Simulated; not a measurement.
## BP (F-43m): mode 4 T2 against volume, fitted and tested on a withheld row

System: BP (F-43m), 1 B and 1 P in the cell. From the study “BP (F-43m): zone-centre modes under pressure”.

Method: DFT LDA, scalar-relativistic, plane waves, PAW; PAW set soft_1. Settings shared by all rows: cutoff 420 eV. These are harmonic frequencies at zero temperature: anharmonic shifts, linewidths and thermal expansion are left out. The PAW files were made for PBE; the program adapts parts of them to the functional of the run, but their partial waves stay those of PBE, an approximation that was not tested in this session. Only the zone centre was solved, so an instability at another wavevector cannot show here.

Without the LO-TO term; each mode is tracked from rest by its pattern, and modes that stay within 0.3 cm⁻¹ of each other stand once; shape and atoms are relaxed in each cell where symmetry leaves them free.

Results; the value marked ? is withheld:

```tsv
volume (Å³/atom)	mode 4 T2 (cm⁻¹)
10.187	911.6
10.414	892.2
10.64	873.4
10.866	855.2
11.093	837.8
11.206	829.3
11.319	820.9
11.546	804.6
11.772	788.9
11.998	?
```

Fit the rows given and predict the mode 4 T2 at volume = 11.998 Å³/atom.

**Law.** A mode obeys ln ω = const − γ ln V where its Grüneisen parameter γ is constant; over this range γ drifts, so a cubic in u = ln(V/11.206) is fitted. In symbols, ln ω = c0 + c1 u + c2 u² + c3 u³, with mode 4 T2 in cm⁻¹.

**Fit.** Least squares on 9 rows gives c0 = 6.72054, c1 = -1.0076, c2 = -0.12849 and c3 = 0.22895.

```tsv
volume (Å³/atom)	ln ω	computed	fit	computed − fit
10.187	6.8152	911.6	911.63	-0.03
10.414	6.7937	892.2	892.13	0.07
10.64	6.7724	873.4	873.39	0.01
10.866	6.7513	855.2	855.30	-0.10
11.093	6.7308	837.8	837.77	0.03
11.206	6.7206	829.3	829.27	0.03
11.319	6.7104	820.9	820.91	-0.01
11.546	6.6903	804.6	804.58	0.02
11.772	6.6706	788.9	788.87	0.03
```

At u = 0 the slope gives γ = −c1 = 1.01, and γ changes by −2 c2 = 0.257 per unit of ln V.

**Prediction.** At volume = 11.998 Å³/atom, the fit gives ln ω = 6.6512, so the law predicts 773.72 cm⁻¹. The computed value is 773.7 cm⁻¹, within one unit of its last digit of the prediction. The row lies beyond the fitted rows, so this is an extrapolation.

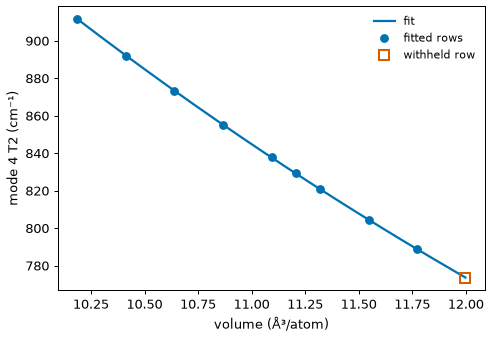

The rows, the fitted law and the withheld row.

Measured cost of this study's runs, whether or not they are used above (LDA, BP, 2 atoms, cutoff 420 eV), all on 4 threads of Arm Neoverse V1, shared host:

| run | k-mesh | runs | wall time |
| --- | --- | --- | --- |
| cell relaxation | 10×10×10 | 1 | 2.5 s |
| cell relaxation | 12×12×12 | 1 | 2.3 s |
| DFPT phonons and Raman tensors | 12×12×12 | 1 | 29 s |
| SCF | 12×12×12 | 9 | 0.68 to 0.74 s each |
| DFPT phonons | 12×12×12 | 9 | 11 s each |

[Logs are printed without paths, hosts, clocks, repeated set-up lines and the standing remarks that a program may print on its own settings, such as how far it seeks lower states.]

[Hosts, paths, dates, database ids (printed as entryN), source tags and the programs' standing remarks are cut or masked in the printed files.]
